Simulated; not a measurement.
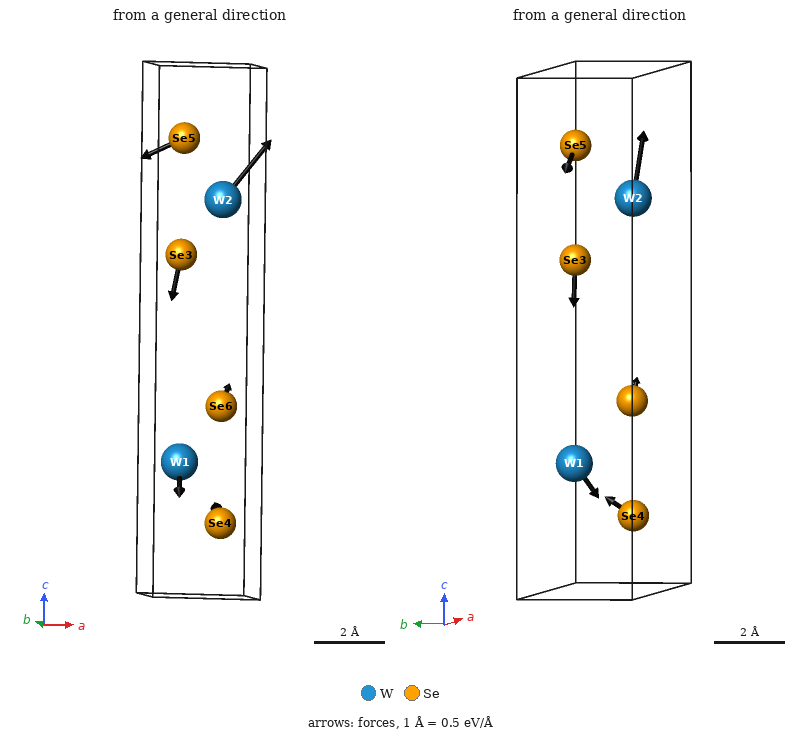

The image is a spheres-only drawing of a crystal, viewed from two general directions. The frame is the simulation cell; atoms at its boundary are shown with their periodic copies. The arrows are the computed forces on the atoms.

System: WSe₂. Level of theory and settings: DFT PBE, scalar-relativistic, plane waves, PAW, a kinetic-energy cutoff of 420 eV, a 12×12×2 k-point grid, Gaussian smearing of 0.05 eV, no spin polarisation.

Q: Are the forces small enough to call this converged?

A: No. The atoms still feel forces of up to about 0.86 eV/Å, far above a usual threshold of 0.01 to 0.03 eV/Å.

Q: Name the atom under the greatest force.

A: W2, about 0.86 eV/Å.

The initial geometry was a structure as deposited in the Crystallography Open Database. The cell was then strained or its atoms displaced on purpose. It went into a calculation with the program.

Run time: the PBE single point behind this (6 atoms in its input) took 2.9 min of wall time on one thread of Intel Xeon at 2.5 GHz (Skylake/Cascade Lake), with a peak memory of 0.98 GiB. The host was shared, and the program was a development build.
